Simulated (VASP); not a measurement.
# H3C2: molecular dynamics

What do the atoms of H3C2 do when heated? The start is a cell from a database of measured crystal structures.

Main program and level: VASP 6.6.1; PBEsol; plane waves and PAW (C, H).

### Step 1. Starting point

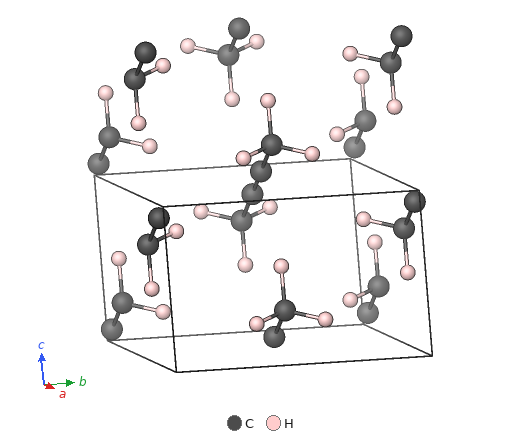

The cell as given, slightly off an axis (carbon dark grey, hydrogen pink). 1×1×2 cells are drawn. This picture shows the conventional cell, with its axes. Some periodic images of atoms are drawn too.

Coordinates:

```
C H
1.0
     3.57945   -3.22764    0.00000
     3.57945    3.22764    0.00000
    -0.78189    0.00000    4.00252
C H
4 6
Direct
  0.72680 0.72680 0.71900
  0.27320 0.27320 0.28100
  0.92130 0.92130 0.91610
  0.07870 0.07870 0.08390
  0.48540 0.21700 0.22810
  0.78300 0.51460 0.77190
  0.51460 0.78300 0.77190
  0.21700 0.48540 0.22810
  0.73000 0.73000 0.45250
  0.27000 0.27000 0.54750
```

### Step 2. Relax the host

First cell and atoms are relaxed at a raised cutoff, so that later runs start from this functional's own cell.

File INCAR:

```
SYSTEM = H3C2
PREC = Normal
ENCUT = 520
EDIFF = 1E-05
NELM = 120
ISMEAR = 0
SIGMA = 0.1
LREAL = Auto
ALGO = Fast
GGA = PS
NBANDS = 21
LORBIT = 11
LWAVE = .FALSE.
LCHARG = .FALSE.
KPAR = 4
LASPH = .TRUE.
IBRION = 2
NSW = 40
ISIF = 3
EDIFFG = -0.03
POTIM = 0.4
```

File POSCAR:

```
H3C2
1.0
    3.5794450000     -3.2276450000      0.0000000000
    3.5794450000      3.2276450000      0.0000000000
   -0.7818911305      0.0000000000      4.0025240002
C H
4 6
Direct
    0.7268000000      0.7268000000      0.7190000000
    0.2732000000      0.2732000000      0.2810000000
    0.9213000000      0.9213000000      0.9161000000
    0.0787000000      0.0787000000      0.0839000000
    0.4854000000      0.2170000000      0.2281000000
    0.7830000000      0.5146000000      0.7719000000
    0.5146000000      0.7830000000      0.7719000000
    0.2170000000      0.4854000000      0.2281000000
    0.7300000000      0.7300000000      0.4525000000
    0.2700000000      0.2700000000      0.5475000000
```

File KPOINTS:

```
Automatic mesh
0
Gamma
3 3 4
0 0 0
```

PAW data sets: C and H (PBE family, release 64).

Launch:

```sh
$ mpirun -np 4 vasp_std
```

What it wrote:

```text
[banner, memory and clock lines left out]
running    4 mpi-ranks, on    1 nodes
 distrk:  each k-point on    1 cores,    4 groups
 distr:  one band on    1 cores,    1 groups

 POSCAR found type information on POSCAR C H
 POSCAR found :  2 types and      10 ions
|                                                                             |
|               ----> ADVICE to this user running VASP <----                  |
|                                                                             |
|     You enforced a specific xc type in the INCAR file but a different       |
|     [... a line on the potential file left out ...]
|     I HOPE YOU KNOW WHAT YOU ARE DOING!                                     |
|                                                                             |

 LDA part: xc-table for (Slater+PW92), standard interpolation
 POSCAR, INCAR and KPOINTS ok, starting setup
 FFT: planning ... GRIDC
 FFT: planning ... GRID_SOFT
 FFT: planning ... GRID
 WAVECAR not read
 entering main loop
       N       E                     dE             d eps       ncg     rms          rms(c)
DAV:   1     0.436533055535E+02    0.43653E+02   -0.95190E+03   588   0.878E+02
DAV:   2    -0.576085244565E+02   -0.10126E+03   -0.98857E+02   746   0.180E+02
DAV:   3    -0.639326072772E+02   -0.63241E+01   -0.62910E+01   763   0.432E+01
DAV:   4    -0.640064270497E+02   -0.73820E-01   -0.73784E-01   752   0.554E+00
DAV:   5    -0.640072554002E+02   -0.82835E-03   -0.82831E-03   775   0.555E-01    0.132E+01
RMM:   6    -0.583534289557E+02    0.56538E+01   -0.62436E+00   588   0.113E+01    0.663E+00
RMM:   7    -0.574860510438E+02    0.86738E+00   -0.39473E+00   588   0.964E+00    0.284E+00
RMM:   8    -0.574504612635E+02    0.35590E-01   -0.26685E-01   588   0.288E+00    0.635E-01
RMM:   9    -0.574432513839E+02    0.72099E-02   -0.55022E-02   588   0.137E+00    0.188E-01
RMM:  10    -0.574455237508E+02   -0.22724E-02   -0.21106E-02   588   0.765E-01    0.247E-01
RMM:  11    -0.574442116897E+02    0.13121E-02   -0.46222E-03   588   0.362E-01    0.273E-02
RMM:  12    -0.574443154646E+02   -0.10377E-03   -0.64290E-04   591   0.167E-01    0.349E-02
RMM:  13    -0.574442893184E+02    0.26146E-04   -0.96948E-05   587   0.596E-02    0.180E-02
RMM:  14    -0.574442882136E+02    0.11048E-05   -0.47452E-05   577   0.361E-02
   1 F= -.57444288E+02 E0= -.57444288E+02  d E =-.574443E+02
 curvature:   0.00 expect dE= 0.000E+00 dE for cont linesearch  0.000E+00
 trial: gam= 0.00000 g(F)=  0.660E+00 g(S)=  0.465E-01 ort = 0.000E+00 (trialstep = 0.100E+01)
 search vector abs. value=  0.707E+00
 bond charge predicted
       N       E                     dE             d eps       ncg     rms          rms(c)
DAV:   1    -0.563481479306E+02    0.10961E+01   -0.64724E+01   653   0.490E+01    0.309E+00
RMM:   2    -0.562731017867E+02    0.75046E-01   -0.11187E+00   588   0.675E+00    0.157E+00
RMM:   3    -0.562287667113E+02    0.44335E-01   -0.27089E-01   588   0.333E+00    0.491E-01
RMM:   4    -0.562306004552E+02   -0.18337E-02   -0.34540E-02   590   0.136E+00    0.311E-01
RMM:   5    -0.562311765885E+02   -0.57613E-03   -0.70771E-03   591   0.593E-01    0.153E-01
RMM:   6    -0.562313097826E+02   -0.13319E-03   -0.16170E-03   595   0.266E-01    0.923E-02
RMM:   7    -0.562313334767E+02   -0.23694E-04   -0.35423E-04   594   0.124E-01    0.173E-02
RMM:   8    -0.562313347265E+02   -0.12498E-05   -0.99668E-05   574   0.621E-02
   2 F= -.56231335E+02 E0= -.56231335E+02  d E =0.121295E+01
 trial-energy change:    1.212953  1 .order    1.093325   -0.706501    2.893151
 step:   0.1684(harm=  0.1963)  dis= 0.01149  next Energy=   -57.503188 (dE=-0.589E-01)
 bond charge predicted
       N       E                     dE             d eps       ncg     rms          rms(c)
DAV:   1    -0.575966646122E+02   -0.13653E+01   -0.45195E+01   618   0.413E+01    0.259E+00
RMM:   2    -0.575342428059E+02    0.62422E-01   -0.76613E-01   588   0.568E+00    0.135E+00
RMM:   3    -0.575005689751E+02    0.33674E-01   -0.20940E-01   588   0.288E+00    0.263E-01
RMM:   4    -0.575018627494E+02   -0.12938E-02   -0.20904E-02   588   0.109E+00    0.177E-01
RMM:   5    -0.575022275645E+02   -0.36482E-03   -0.47584E-03   588   0.498E-01    0.117E-01
RMM:   6    -0.575023778492E+02   -0.15028E-03   -0.13485E-03   601   0.229E-01    0.699E-02
RMM:   7    -0.575023737858E+02    0.40635E-05   -0.19979E-04   595   0.922E-02    0.236E-02
RMM:   8    -0.575023642560E+02    0.95298E-05   -0.59611E-05   576   0.463E-02
   3 F= -.57502364E+02 E0= -.57502364E+02  d E =-.580760E-01
 curvature:  -0.10 expect dE=-0.205E-01 dE for cont linesearch -0.912E-04
 trial: gam= 0.33288 g(F)=  0.194E+00 g(S)=  0.160E-01 ort =-0.256E-01 (trialstep = 0.834E+00)
 search vector abs. value=  0.271E+00
 bond charge predicted
       N       E                     dE             d eps       ncg     rms          rms(c)
DAV:   1    -0.574532819142E+02    0.49092E-01   -0.79868E+00   598   0.186E+01    0.127E+00
RMM:   2    -0.574316975341E+02    0.21584E-01   -0.23544E-01   588   0.324E+00    0.697E-01
RMM:   3    -0.574233533908E+02    0.83441E-02   -0.58226E-02   588   0.134E+00    0.176E-01
RMM:   4    -0.574232678890E+02    0.85502E-04   -0.63767E-03   588   0.528E-01    0.122E-01
RMM:   5    -0.574232791766E+02   -0.11288E-04   -0.15303E-03   590   0.260E-01    0.461E-02
RMM:   6    -0.574232973582E+02   -0.18182E-04   -0.56502E-04   592   0.128E-01    0.275E-02
RMM:   7    -0.574232938157E+02    0.35426E-05   -0.86128E-05   534   0.545E-02
   4 F= -.57423294E+02 E0= -.57423294E+02  d E =0.790704E-01
 trial-energy change:    0.079070  1 .order    0.075133   -0.167567    0.317832
 step:   0.2788(harm=  0.2878)  dis= 0.00949  next Energy=   -57.530233 (dE=-0.279E-01)
 bond charge predicted
       N       E                     dE             d eps       ncg     rms          rms(c)
DAV:   1    -0.575443060273E+02   -0.12101E+00   -0.35482E+00   598   0.125E+01    0.846E-01
RMM:   2    -0.575339439842E+02    0.10362E-01   -0.10452E-01   588   0.217E+00    0.464E-01
RMM:   3    -0.575302792866E+02    0.36647E-02   -0.25403E-02   588   0.888E-01    0.116E-01
RMM:   4    -0.575302570342E+02    0.22252E-04   -0.26966E-03   588   0.349E-01    0.737E-02
RMM:   5    -0.575302548567E+02    0.21775E-05   -0.61818E-04   588   0.171E-01    0.224E-02
RMM:   6    -0.575302656146E+02   -0.10758E-04   -0.22397E-04   573   0.820E-02    0.126E-02
RMM:   7    -0.575302651247E+02    0.48989E-06   -0.34485E-05   499   0.351E-02
   5 F= -.57530265E+02 E0= -.57530265E+02  d E =-.279009E-01
 curvature:  -0.19 expect dE=-0.226E-02 dE for cont linesearch -0.152E-05
 trial: gam= 0.00490 g(F)=  0.102E-01 g(S)=  0.145E-02 ort =-0.146E-02 (trialstep = 0.723E+00)
 search vector abs. value=  0.117E-01
 bond charge predicted
       N       E                     dE             d eps       ncg     rms          rms(c)
DAV:   1    -0.575304345220E+02   -0.16891E-03   -0.43039E-01   648   0.412E+00    0.205E-01
RMM:   2    -0.575300527614E+02    0.38176E-03   -0.59777E-03   588   0.511E-01    0.116E-01
RMM:   3    -0.575298338147E+02    0.21895E-03   -0.15357E-03   588   0.241E-01    0.226E-02
RMM:   4    -0.575298419702E+02   -0.81555E-05   -0.15936E-04   589   0.915E-02    0.122E-02
RMM:   5    -0.575298448343E+02   -0.28642E-05   -0.39245E-05   517   0.432E-02
   6 F= -.57529845E+02 E0= -.57529845E+02  d E =0.420290E-03
 trial-energy change:    0.000420  1 .order    0.000211   -0.008426    0.008848
 step:   0.3394(harm=  0.3525)  dis= 0.00361  next Energy=   -57.532222 (dE=-0.196E-02)
 bond charge predicted
       N       E                     dE             d eps       ncg     rms          rms(c)
DAV:   1    -0.575323668343E+02   -0.25249E-02   -0.12122E-01   613   0.219E+00    0.111E-01
RMM:   2    -0.575322451084E+02    0.12173E-03   -0.16430E-03   588   0.268E-01    0.616E-02
RMM:   3    -0.575321816677E+02    0.63441E-04   -0.43380E-04   588   0.127E-01    0.118E-02
RMM:   4    -0.575321839357E+02   -0.22679E-05   -0.44895E-05   555   0.480E-02
   7 F= -.57532184E+02 E0= -.57532184E+02  d E =-.191881E-02
 curvature:  -0.18 expect dE=-0.157E-02 dE for cont linesearch -0.315E-07
 trial: gam= 0.76634 g(F)=  0.846E-02 g(S)=  0.442E-03 ort =-0.456E-04 (trialstep = 0.480E+00)
 search vector abs. value=  0.157E-01
 bond charge predicted
       N       E                     dE             d eps       ncg     rms          rms(c)
DAV:   1    -0.575319326685E+02    0.24900E-03   -0.17574E-01   598   0.279E+00    0.162E-01
RMM:   2    -0.575317321685E+02    0.20050E-03   -0.24345E-03   588   0.334E-01    0.887E-02
RMM:   3    -0.575316247496E+02    0.10742E-03   -0.68761E-04   588   0.151E-01    0.164E-02
RMM:   4    -0.575316250011E+02   -0.25154E-06   -0.74389E-05   535   0.597E-02
   8 F= -.57531625E+02 E0= -.57531625E+02  d E =0.558935E-03
 trial-energy change:    0.000559  1 .order    0.000513   -0.004260    0.005286
 step:   0.2109(harm=  0.2143)  dis= 0.00194  next Energy=   -57.533115 (dE=-0.932E-03)
 bond charge predicted
       N       E                     dE             d eps       ncg     rms          rms(c)
DAV:   1    -0.575332059735E+02   -0.15812E-02   -0.55265E-02   608   0.156E+00    0.928E-02
RMM:   2    -0.575331515516E+02    0.54422E-04   -0.71271E-04   588   0.180E-01    0.502E-02
RMM:   3    -0.575331215069E+02    0.30045E-04   -0.20049E-04   588   0.815E-02    0.875E-03
RMM:   4    -0.575331215097E+02   -0.28602E-08   -0.21305E-05   469   0.320E-02
   9 F= -.57533122E+02 E0= -.57533122E+02  d E =-.937574E-03
 curvature:  -0.19 expect dE=-0.398E-03 dE for cont linesearch -0.566E-10
 trial: gam= 0.26631 g(F)=  0.190E-02 g(S)=  0.196E-03 ort =-0.216E-05 (trialstep = 0.426E+00)
 search vector abs. value=  0.321E-02
 bond charge predicted
       N       E                     dE             d eps       ncg     rms          rms(c)
DAV:   1    -0.575337899580E+02   -0.66845E-03   -0.10588E-02   658   0.714E-01    0.325E-02
RMM:   2    -0.575337819876E+02    0.79704E-05   -0.15147E-04   587   0.825E-02    0.187E-02
RMM:   3    -0.575337802719E+02    0.17156E-05   -0.34837E-05   517   0.361E-02
  10 F= -.57533780E+02 E0= -.57533780E+02  d E =-.658762E-03
 trial-energy change:   -0.000659  1 .order   -0.000657   -0.000896   -0.000418
 step:   0.8002(harm=  0.8002)  dis= 0.00381  next Energy=   -57.533962 (dE=-0.840E-03)
 bond charge predicted
       N       E                     dE             d eps       ncg     rms          rms(c)
DAV:   1    -0.575339777670E+02   -0.19578E-03   -0.81897E-03   638   0.630E-01    0.304E-02
RMM:   2    -0.575339738553E+02    0.39117E-05   -0.12423E-04   584   0.742E-02    0.180E-02
RMM:   3    -0.575339730286E+02    0.82673E-06   -0.28765E-05   503   0.329E-02
  11 F= -.57533973E+02 E0= -.57533973E+02  d E =-.851519E-03
 curvature:  -0.61 expect dE=-0.631E-03 dE for cont linesearch -0.833E-07
 trial: gam= 0.47795 g(F)=  0.579E-03 g(S)=  0.453E-03 ort = 0.209E-04 (trialstep = 0.501E+00)
 search vector abs. value=  0.179E-02
 bond charge predicted
       N       E                     dE             d eps       ncg     rms          rms(c)
DAV:   1    -0.575343858535E+02   -0.41200E-03   -0.12481E-02   658   0.732E-01    0.380E-02
RMM:   2    -0.575343673958E+02    0.18458E-04   -0.16817E-04   588   0.833E-02    0.215E-02
RMM:   3    -0.575343606818E+02    0.67140E-05   -0.51470E-05   585   0.427E-02
  12 F= -.57534361E+02 E0= -.57534361E+02  d E =-.387653E-03
 trial-energy change:   -0.000388  1 .order   -0.000383   -0.000522   -0.000244
 step:   0.9421(harm=  0.9421)  dis= 0.00211  next Energy=   -57.534464 (dE=-0.491E-03)
 bond charge predicted
       N       E                     dE             d eps       ncg     rms          rms(c)
DAV:   1    -0.575344873878E+02   -0.11999E-03   -0.96300E-03   683   0.643E-01    0.341E-02
RMM:   2    -0.575344742420E+02    0.13146E-04   -0.13802E-04   588   0.751E-02    0.196E-02
RMM:   3    -0.575344692125E+02    0.50295E-05   -0.41724E-05   575   0.386E-02
  13 F= -.57534469E+02 E0= -.57534469E+02  d E =-.496184E-03
 curvature:  -0.81 expect dE=-0.187E-02 dE for cont linesearch -0.919E-08
 trial: gam= 2.27328 g(F)=  0.208E-02 g(S)=  0.238E-03 ort =-0.451E-05 (trialstep = 0.913E-01)
 search vector abs. value=  0.115E-01
 bond charge predicted
       N       E                     dE             d eps       ncg     rms          rms(c)
DAV:   1    -0.575346405257E+02   -0.16628E-03   -0.27095E-03   673   0.344E-01    0.187E-02
RMM:   2    -0.575346364393E+02    0.40863E-05   -0.32137E-05   502   0.375E-02
  14 F= -.57534636E+02 E0= -.57534636E+02  d E =-.167227E-03
 trial-energy change:   -0.000167  1 .order   -0.000166   -0.000211   -0.000120
 step:   0.2127(harm=  0.2127)  dis= 0.00126  next Energy=   -57.534715 (dE=-0.246E-03)
 bond charge predicted
       N       E                     dE             d eps       ncg     rms          rms(c)
DAV:   1    -0.575347076221E+02   -0.67096E-04   -0.46162E-03   643   0.451E-01    0.257E-02
RMM:   2    -0.575347006549E+02    0.69671E-05   -0.50882E-05   558   0.471E-02
  15 F= -.57534701E+02 E0= -.57534701E+02  d E =-.231442E-03
 curvature:  -0.53 expect dE=-0.340E-03 dE for cont linesearch -0.152E-06
 trial: gam= 0.30467 g(F)=  0.179E-03 g(S)=  0.463E-03 ort =-0.574E-04 (trialstep = 0.116E+00)
 search vector abs. value=  0.168E-02
 bond charge predicted
       N       E                     dE             d eps       ncg     rms          rms(c)
DAV:   1    -0.575347677918E+02   -0.60170E-04   -0.50510E-04   713   0.150E-01    0.124E-02
RMM:   2    -0.575347634463E+02    0.43454E-05   -0.14602E-05   358   0.232E-02
  16 F= -.57534763E+02 E0= -.57534763E+02  d E =-.627914E-04
 ZBRENT: can't locate minimum, use default step
 trial-energy change:   -0.000063  1 .order   -0.000068   -0.000072   -0.000064
 step:   0.4623(harm=  0.9965)  dis= 0.00101  next Energy=   -57.535011 (dE=-0.311E-03)
 reached required accuracy - stopping structural energy minimisation
```

It took 93 s on 4 MPI ranks of AMD EPYC 7R43, shared host; peak memory 0.5 GiB; 5.8 min of CPU time.

Lines that name or quote the potential files are left out of all logs, and their timing lines are given in words.

(Continued in part 2 of 4.)

[Lines on the potential files, build, host, timing and source positions are cut from VASP's logs without a mark.]

[Logs are printed without paths, hosts, clocks, repeated set-up lines and the standing remarks that a program may print on its own settings, such as how far it seeks lower states.]

[Hosts, paths, dates, database ids (printed as entryN), source tags and the programs' standing remarks are cut or masked in the printed files.]

[Runs that stopped without an error message from VASP are left out.]
